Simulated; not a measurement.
Molecular dynamics, with input and output: Si2H4O2 (part 1 of 2)

The run: molecular dynamics of Si2H4O2. Method and program: RKS PBE-d3bjatm/def2-SVP.

The geometry comes from this level: PBE0-D4/def2-TZVP. Figures and captions count atoms from 1; the log counts them from 0 in places.

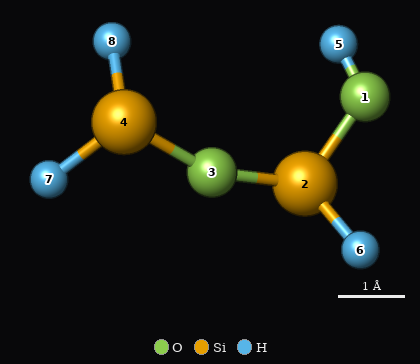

**Figure 1.** The starting structure (ball-and-stick view, seen at a tilt; atoms are numbered from 1 in the order of the input).

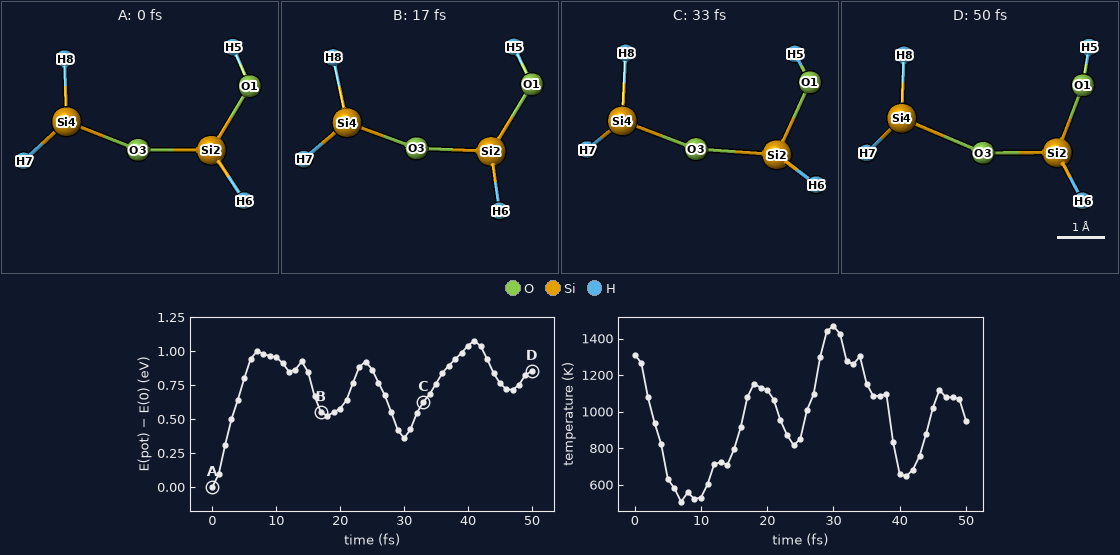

**Figure 2.** Frames of the molecular dynamics (ball-and-stick, seen on its broad side) above the curves, on which the letters mark them. The trajectory kept here has 51 frames over 50 fs. The temperature starts at 1312 K, ranges from 507 to 1468 K and averages 1062 K over the second half. The potential energy ends 0.854 eV above its first value. After an unweighted best fit of the last frame on the first, the root-mean-square displacement is 0.16 Å, and H5 has moved furthest (0.27 Å).

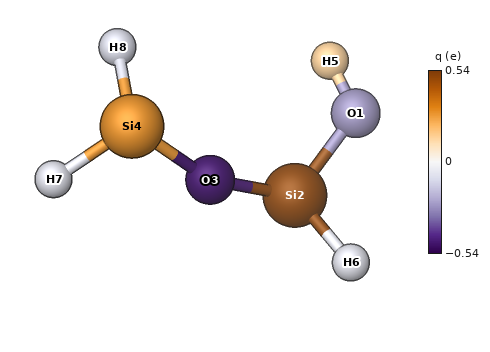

**Figure 3.** Mulliken charges, as the colour of each atom (ball-and-stick view, seen at a tilt; atoms are numbered from 1 in the order of the input). By element: O −0.48 to −0.27, Si +0.28 to +0.51 and H −0.08 to +0.16 e.

These pictures come from the run below.

### Input file
```yaml
crystal:
  periodic: [false, false, false]
  atoms:
    - {symbol: O, position_ang: [-1.810253, 0.627103, 1.047056]}
    - {symbol: Si, position_ang: [-1.182383, 0.537808, -0.455257]}
    - {symbol: O, position_ang: [0.344824, 0.120673, -0.598678]}
    - {symbol: Si, position_ang: [1.879455, -0.418372, -0.149801]}
    - {symbol: H, position_ang: [-1.618289, -0.072065, 1.676202]}
    - {symbol: H, position_ang: [-1.511936, 1.814165, -1.130497]}
    - {symbol: H, position_ang: [2.359055, -1.194044, -1.342056]}
    - {symbol: H, position_ang: [1.631727, -1.472269, 0.897431]}
basis:
  gaussian: {orbitals: def2-SVP}
hamiltonian: {xc: {name: PBE}, dispersion: d3bjatm}
md: {timestep: 1 fs, n_steps: 50, ensemble: nvt_langevin, temperature: 1500, initial_velocities: maxwell_boltzmann, friction: 0.01, seed: 913}
```

Run as:
```bash
dft run in.yaml --threads 2 --pin off --events-out ev --progress --plain --max-ram 4352MiB
```

### What the program printed
```
Functional definition: PBE
  name "PBE"
  cite "Perdew, Burke & Ernzerhof, Phys. Rev. Lett. 77, 3865 (1996) doi:10.1103/PhysRevLett.77.3865"
  parent pbe
  parameter kappa = 0.804
  parameter beta = 0.06672455060314922
  exchange = pbe_x(kappa = kappa, mu = beta*pi^2/3)
  correlation = pbe_c(beta = beta)
910 factors; their error is unknown
mean field evaluation 1: about -19881.8567 eV, gradient 7.5e1 eV
mean field evaluation 2: about -19822.7510 eV, gradient 1.7e2 eV
mean field evaluation 4: about -19882.3640 eV, gradient 4.4e1 eV
mean field evaluation 8: about -19893.6188 eV, gradient 5.1e0 eV
mean field evaluation 16: about -19893.6864 eV, gradient 8.4e-2 eV
mean field -19893.68646092 eV, -731.0794930137 hartree, gradient 3.2e-5 eV, S^2 0.000000; 1 other end points of the search recorded, 0 dependent functions left out
the calculation of the forces begins
reference -19893.68649621 eV, -731.0794943106 hartree; 24, 24 occupied and 60, 60 virtual orbitals, 910 factors
md step     0: t =     0.00 fs  T =  1312.5 K  F+E_penalty+E_count = -19893.85335019 eV  E_kin = 1.357230 eV  (71 SCF iters)
these checks for a lower state are left out or cut short: starts, cluster_reference, orbital_swaps, neighbouring_geometries, increment
910 factors; their error is unknown
mean field evaluation 32: about -19893.6606 eV, gradient 3.2e-2 eV
mean field -19893.59114199 eV, -731.0759901077 hartree, gradient 1.1e-5 eV, S^2 0.000000; 1 other end points of the search recorded, 0 dependent functions left out
the calculation of the forces begins
reference -19893.59117737 eV, -731.0759914079 hartree; 24, 24 occupied and 60, 60 virtual orbitals, 910 factors
md step     1: t =     1.00 fs  T =  1266.2 K  F+E_penalty+E_count = -19893.75816849 eV  E_kin = 1.309323 eV  (60 SCF iters, 3 dispersion substeps)
[... from here on the SCF iterations and repeated set-up lines of each step are left out, up to the last step ...]
md step     2: t =     2.00 fs  T =  1077.8 K  F+E_penalty+E_count = -19893.54533889 eV  E_kin = 1.114544 eV  (62 SCF iters, 3 dispersion substeps)
md step     3: t =     3.00 fs  T =   938.1 K  F+E_penalty+E_count = -19893.35335462 eV  E_kin = 0.970111 eV  (62 SCF iters, 3 dispersion substeps)
md step     4: t =     4.00 fs  T =   821.6 K  F+E_penalty+E_count = -19893.21059677 eV  E_kin = 0.849650 eV  (62 SCF iters, 3 dispersion substeps)
md step     5: t =     5.00 fs  T =   630.7 K  F+E_penalty+E_count = -19893.05396886 eV  E_kin = 0.652147 eV  (63 SCF iters, 3 dispersion substeps)
md step     6: t =     6.00 fs  T =   580.5 K  F+E_penalty+E_count = -19892.90935128 eV  E_kin = 0.600263 eV  (63 SCF iters, 3 dispersion substeps)
md step     7: t =     7.00 fs  T =   507.0 K  F+E_penalty+E_count = -19892.85315459 eV  E_kin = 0.524267 eV  (63 SCF iters, 3 dispersion substeps)
md step     8: t =     8.00 fs  T =   558.2 K  F+E_penalty+E_count = -19892.87221537 eV  E_kin = 0.577180 eV  (62 SCF iters, 3 dispersion substeps)
md step     9: t =     9.00 fs  T =   522.9 K  F+E_penalty+E_count = -19892.89024204 eV  E_kin = 0.540712 eV  (63 SCF iters, 3 dispersion substeps)
md step    10: t =    10.00 fs  T =   530.4 K  F+E_penalty+E_count = -19892.89694450 eV  E_kin = 0.548437 eV  (61 SCF iters, 3 dispersion substeps)
md step    11: t =    11.00 fs  T =   602.8 K  F+E_penalty+E_count = -19892.94032454 eV  E_kin = 0.623360 eV  (62 SCF iters, 3 dispersion substeps)
md step    12: t =    12.00 fs  T =   713.3 K  F+E_penalty+E_count = -19893.00361450 eV  E_kin = 0.737633 eV  (60 SCF iters, 3 dispersion substeps)
md step    13: t =    13.00 fs  T =   723.3 K  F+E_penalty+E_count = -19892.98829181 eV  E_kin = 0.747915 eV  (61 SCF iters, 3 dispersion substeps)
md step    14: t =    14.00 fs  T =   710.0 K  F+E_penalty+E_count = -19892.92885763 eV  E_kin = 0.734169 eV  (61 SCF iters, 3 dispersion substeps)
md step    15: t =    15.00 fs  T =   794.7 K  F+E_penalty+E_count = -19893.00770124 eV  E_kin = 0.821773 eV  (61 SCF iters, 3 dispersion substeps)
md step    16: t =    16.00 fs  T =   914.6 K  F+E_penalty+E_count = -19893.18422444 eV  E_kin = 0.945723 eV  (61 SCF iters, 3 dispersion substeps)
md step    17: t =    17.00 fs  T =  1078.2 K  F+E_penalty+E_count = -19893.30218449 eV  E_kin = 1.114896 eV  (61 SCF iters, 3 dispersion substeps)
md step    18: t =    18.00 fs  T =  1154.0 K  F+E_penalty+E_count = -19893.32729819 eV  E_kin = 1.193323 eV  (62 SCF iters, 3 dispersion substeps)
md step    19: t =    19.00 fs  T =  1131.7 K  F+E_penalty+E_count = -19893.30358527 eV  E_kin = 1.170229 eV  (63 SCF iters, 3 dispersion substeps)
md step    20: t =    20.00 fs  T =  1119.6 K  F+E_penalty+E_count = -19893.27507339 eV  E_kin = 1.157725 eV  (62 SCF iters, 3 dispersion substeps)
md step    21: t =    21.00 fs  T =  1064.7 K  F+E_penalty+E_count = -19893.21347537 eV  E_kin = 1.100961 eV  (61 SCF iters, 3 dispersion substeps)
md step    22: t =    22.00 fs  T =   951.8 K  F+E_penalty+E_count = -19893.08713408 eV  E_kin = 0.984259 eV  (46 SCF iters, 3 dispersion substeps)
md step    23: t =    23.00 fs  T =   872.4 K  F+E_penalty+E_count = -19892.96802650 eV  E_kin = 0.902089 eV  (62 SCF iters, 3 dispersion substeps)
md step    24: t =    24.00 fs  T =   815.4 K  F+E_penalty+E_count = -19892.92919956 eV  E_kin = 0.843189 eV  (63 SCF iters, 3 dispersion substeps)
md step    25: t =    25.00 fs  T =   851.8 K  F+E_penalty+E_count = -19892.98797344 eV  E_kin = 0.880827 eV  (62 SCF iters, 3 dispersion substeps)
md step    26: t =    26.00 fs  T =  1007.8 K  F+E_penalty+E_count = -19893.08419541 eV  E_kin = 1.042133 eV  (63 SCF iters, 3 dispersion substeps)
md step    27: t =    27.00 fs  T =  1094.4 K  F+E_penalty+E_count = -19893.17864723 eV  E_kin = 1.131737 eV  (62 SCF iters, 3 dispersion substeps)
md step    28: t =    28.00 fs  T =  1300.2 K  F+E_penalty+E_count = -19893.30154507 eV  E_kin = 1.344481 eV  (62 SCF iters, 3 dispersion substeps)
md step    29: t =    29.00 fs  T =  1440.2 K  F+E_penalty+E_count = -19893.43064256 eV  E_kin = 1.489286 eV  (62 SCF iters, 3 dispersion substeps)
md step    30: t =    30.00 fs  T =  1468.5 K  F+E_penalty+E_count = -19893.49299305 eV  E_kin = 1.518540 eV  (64 SCF iters, 3 dispersion substeps)
md step    31: t =    31.00 fs  T =  1425.2 K  F+E_penalty+E_count = -19893.42909036 eV  E_kin = 1.473819 eV  (62 SCF iters, 3 dispersion substeps)
md step    32: t =    32.00 fs  T =  1275.6 K  F+E_penalty+E_count = -19893.30841775 eV  E_kin = 1.319052 eV  (63 SCF iters, 3 dispersion substeps)
md step    33: t =    33.00 fs  T =  1259.3 K  F+E_penalty+E_count = -19893.22740445 eV  E_kin = 1.302184 eV  (62 SCF iters, 3 dispersion substeps)
md step    34: t =    34.00 fs  T =  1302.3 K  F+E_penalty+E_count = -19893.17016181 eV  E_kin = 1.346663 eV  (63 SCF iters, 3 dispersion substeps)
md step    35: t =    35.00 fs  T =  1153.7 K  F+E_penalty+E_count = -19893.09258679 eV  E_kin = 1.193070 eV  (62 SCF iters, 3 dispersion substeps)
md step    36: t =    36.00 fs  T =  1085.8 K  F+E_penalty+E_count = -19893.01314887 eV  E_kin = 1.122830 eV  (62 SCF iters, 3 dispersion substeps)
md step    37: t =    37.00 fs  T =  1086.9 K  F+E_penalty+E_count = -19892.95889860 eV  E_kin = 1.123982 eV  (42 SCF iters, 3 dispersion substeps)
md step    38: t =    38.00 fs  T =  1095.9 K  F+E_penalty+E_count = -19892.91292227 eV  E_kin = 1.133281 eV  (61 SCF iters, 3 dispersion substeps)
md step    39: t =    39.00 fs  T =   834.6 K  F+E_penalty+E_count = -19892.86529025 eV  E_kin = 0.863078 eV  (63 SCF iters, 3 dispersion substeps)
md step    40: t =    40.00 fs  T =   657.9 K  F+E_penalty+E_count = -19892.81245741 eV  E_kin = 0.680312 eV  (64 SCF iters, 3 dispersion substeps)
md step    41: t =    41.00 fs  T =   646.4 K  F+E_penalty+E_count = -19892.77561102 eV  E_kin = 0.668381 eV  (63 SCF iters, 3 dispersion substeps)
md step    42: t =    42.00 fs  T =   683.5 K  F+E_penalty+E_count = -19892.81600151 eV  E_kin = 0.706745 eV  (63 SCF iters, 3 dispersion substeps)
md step    43: t =    43.00 fs  T =   757.9 K  F+E_penalty+E_count = -19892.91077174 eV  E_kin = 0.783721 eV  (63 SCF iters, 3 dispersion substeps)
md step    44: t =    44.00 fs  T =   879.6 K  F+E_penalty+E_count = -19893.01360989 eV  E_kin = 0.909609 eV  (62 SCF iters, 3 dispersion substeps)
md step    45: t =    45.00 fs  T =  1019.7 K  F+E_penalty+E_count = -19893.08835679 eV  E_kin = 1.054477 eV  (62 SCF iters, 3 dispersion substeps)
md step    46: t =    46.00 fs  T =  1119.4 K  F+E_penalty+E_count = -19893.13357023 eV  E_kin = 1.157526 eV  (61 SCF iters, 3 dispersion substeps)
md step    47: t =    47.00 fs  T =  1077.7 K  F+E_penalty+E_count = -19893.13694650 eV  E_kin = 1.114465 eV  (61 SCF iters, 3 dispersion substeps)
md step    48: t =    48.00 fs  T =  1078.7 K  F+E_penalty+E_count = -19893.09995544 eV  E_kin = 1.115438 eV  (61 SCF iters, 3 dispersion substeps)
md step    49: t =    49.00 fs  T =  1069.2 K  F+E_penalty+E_count = -19893.02664128 eV  E_kin = 1.105591 eV  (61 SCF iters, 3 dispersion substeps)
these checks for a lower state are left out or cut short: starts, cluster_reference, orbital_swaps, neighbouring_geometries, increment
910 factors; their error is unknown
mean field -19892.83687385 eV, -731.0482712648 hartree, gradient 1.7e-5 eV, S^2 0.000000; 1 other end points of the search recorded, 0 dependent functions left out
the calculation of the forces begins
reference -19892.83690952 eV, -731.0482725757 hartree; 24, 24 occupied and 60, 60 virtual orbitals, 910 factors
910 factors; their error is unknown
mean field evaluation 672: about -19892.8369 eV, gradient 1.7e-5 eV
mean field -19892.83687385 eV, -731.0482712648 hartree, gradient 1.7e-5 eV, S^2 0.000000; 3 other end points of the search recorded, 0 dependent functions left out
the calculation of the forces begins
reference -19892.83690952 eV, -731.0482725757 hartree; 24, 24 occupied and 60, 60 virtual orbitals, 910 factors
md step    50: t =    50.00 fs  T =   951.6 K  F+E_penalty+E_count = -19892.99895638 eV  E_kin = 0.984011 eV  (52 SCF iters, 3 dispersion substeps)
Total energy: -19892.99899205 eV, -731.0542289988 hartree
Atom 0 at    -1.426736     0.835999     1.170669 Å, force    -0.016909     2.677179    -1.371808 eV/Å
Atom 1 at    -1.302480     0.523204    -0.389904 Å, force     1.696166    -0.897004    -0.893501 eV/Å
Atom 2 at     0.264293     0.114424    -0.647118 Å, force     2.394247    -1.805016    -0.074444 eV/Å
Atom 3 at     1.987145    -0.619317    -0.222114 Å, force    -2.543837     2.566250    -0.051674 eV/Å
Atom 4 at    -1.630034     0.434805     1.953195 Å, force    -0.962257    -1.998035     3.394142 eV/Å
Atom 5 at    -1.443891     1.734935    -1.187193 Å, force    -0.574183     0.833109    -0.441048 eV/Å
Atom 6 at     2.070044    -1.657163    -1.207150 Å, force     0.168480    -1.102547    -1.205217 eV/Å
Atom 7 at     1.797237    -1.369857     1.043233 Å, force    -0.161706    -0.273936     0.643550 eV/Å
Dipole moment:    -0.495520    -0.111680     0.301662 e Å
```

### Trajectory as extended XYZ (Å, eV, eV/Å), 25 of the 51 frames kept, from step=0 to step=50
```
8
Properties=species:S:1:pos:R:3:forces:R:3 step=0 time_fs=0.0 energy=-19893.85335 temperature=1312.5
O    -1.8103    0.6271    1.0471   -0.5835   0.6364   0.7251
Si   -1.1824    0.5378   -0.4553   -1.1886  -0.0214  -0.9541
O     0.3448    0.1207   -0.5987    0.7763  -0.0543  -0.3240
Si    1.8795   -0.4184   -0.1498    0.8113   0.0333   0.2316
H    -1.6183   -0.0721    1.6762    0.1241  -0.5166   0.4549
H    -1.5119    1.8142   -1.1305   -0.0374   0.3029  -0.1236
H     2.3591   -1.1940   -1.3421    0.1280  -0.1523  -0.2449
H     1.6317   -1.4723    0.8974   -0.0302  -0.2279   0.2349
8
Properties=species:S:1:pos:R:3:forces:R:3 step=2 time_fs=2.0 energy=-19893.54534 temperature=1077.8
O    -1.8099    0.6327    1.0457   -0.2894  -0.7103   2.5653
Si   -1.1734    0.5407   -0.4440   -1.9697   1.1704  -2.3635
O     0.3408    0.1172   -0.5914    1.0201  -0.0332  -0.1621
Si    1.8706   -0.4265   -0.1619    0.8977   1.2765   0.0597
H    -1.6126   -0.0808    1.7349   -0.2702   1.1472  -1.2222
H    -1.5116    1.8718   -1.3133    0.3267  -1.1509   1.0833
H     2.2880   -1.0766   -1.4017    0.4143  -0.7490  -0.6181
H     1.6968   -1.3561    0.9481   -0.1295  -0.9507   0.6576
8
Properties=species:S:1:pos:R:3:forces:R:3 step=4 time_fs=4.0 energy=-19893.21060 temperature=821.6
O    -1.8083    0.6360    1.0493   -0.5230   0.2677   1.9008
Si   -1.1648    0.5465   -0.4323   -2.5069   1.3985  -3.1425
O     0.3375    0.1134   -0.5848    1.2146  -0.0888  -0.0050
Si    1.8625   -0.4310   -0.1744    1.2793   1.2125  -0.3771
H    -1.6102   -0.0339    1.7422   -0.0422   0.3510  -0.4626
H    -1.4921    1.8810   -1.4768    0.3928  -1.4807   1.7204
H     2.2476   -1.0128   -1.4893    0.3237  -0.7145  -0.0446
H     1.7756   -1.2885    1.0126   -0.1383  -0.9457   0.4106
8
Properties=species:S:1:pos:R:3:forces:R:3 step=6 time_fs=6.0 energy=-19892.90935 temperature=580.5
O    -1.8043    0.6424    1.0539   -1.0830   2.2921  -0.0279
Si   -1.1594    0.5517   -0.4219   -2.6456   1.2323  -3.6681
O     0.3390    0.1113   -0.5811    1.1245  -0.1382   0.1083
Si    1.8536   -0.4322   -0.1833    1.8902   0.6130  -0.7187
H    -1.6072    0.0148    1.7137    0.5248  -1.5711   1.6341
H    -1.4453    1.8387   -1.5842    0.3050  -1.3671   2.0036
H     2.2464   -0.9856   -1.5830    0.0675  -0.4532   0.9147
H     1.8498   -1.2481    1.0860   -0.1833  -0.6077  -0.2460
```

Timing: the run behind this (8 atoms in its input) needed 1.8 min of wall time on 2 threads of Arm Neoverse V1. The host was shared, and the program was a development build.
